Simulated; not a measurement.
# Which band structure is which?

PdTe₂ and PtTe₂ in single layers of one structure, both computed with PBE. They differ in one element alone, Pd and Pt, which stand in one column of the periodic table. Each panel has its zero at its own valence-band top.

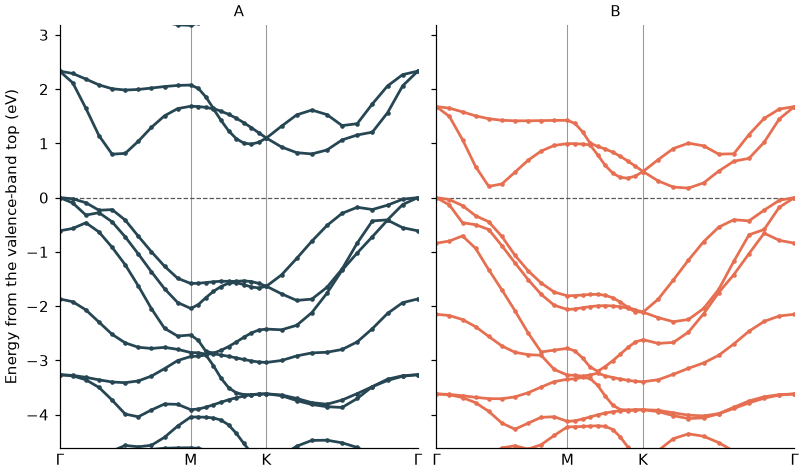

**Which panel shows which compound? The gap rises down the column in these runs.**

A is PtTe₂ and B is PdTe₂.

```
compound  a (Å)  gap on the path (eV)      kind  valence top                               conduction bottom
   PdTe₂   3.97                  0.18  indirect            Γ  between K and Γ (about 30 % of the way from K)
   PtTe₂   4.03                  0.80  indirect            Γ  between Γ and M (about 40 % of the way from Γ)
```

Both gaps are indirect on this path. Spin–orbit coupling is left out, which matters most for the heaviest of them.

Measured cost of the runs behind these results (SCF and bands, PBE, 3 atoms, k-mesh 6×6×1, cutoff 420 eV), on shared hosts:

| formula | hardware | wall time |
| --- | --- | --- |
| Te2Pd | 4 threads of Arm Neoverse V1 | 5.6 s |
| Te2Pt | 8 threads of Intel Xeon at 2.70GHz | 41 s |
